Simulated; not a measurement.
# Relaxation around Cr on the Ga site in GaAs

Cr on the Ga site in GaAs, a crystal with space group F4̄3m: charge state −1, in a supercell of 64 atoms whose total spin moment was set to 4 μB. The atoms were relaxed with PBE.

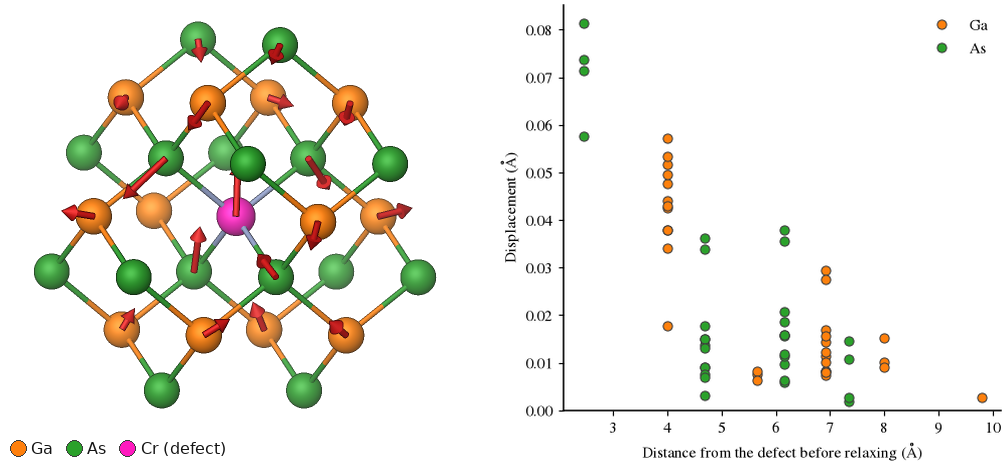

Left: the surroundings of the defect before relaxing, with arrows 18 times as long as the displacements. Right: how far each other atom moves.

The nearest neighbours of the Cr atom are four As. Their distance from it shrinks from 2.45 to 2.43 Å on average. Most of their motion is sideways. The largest displacement of another atom is 0.08 Å; beyond 5.7 Å, half the shortest distance between a defect and its periodic image, no atom moves by more than 0.04 Å.

The run (relaxation of atoms, PBE, spin-polarised, CrGa31As32, 64 atoms, charge -1, k-mesh 1×1×1, cutoff 420 eV) took 17 min on 4 threads of Arm Neoverse V1, shared host.
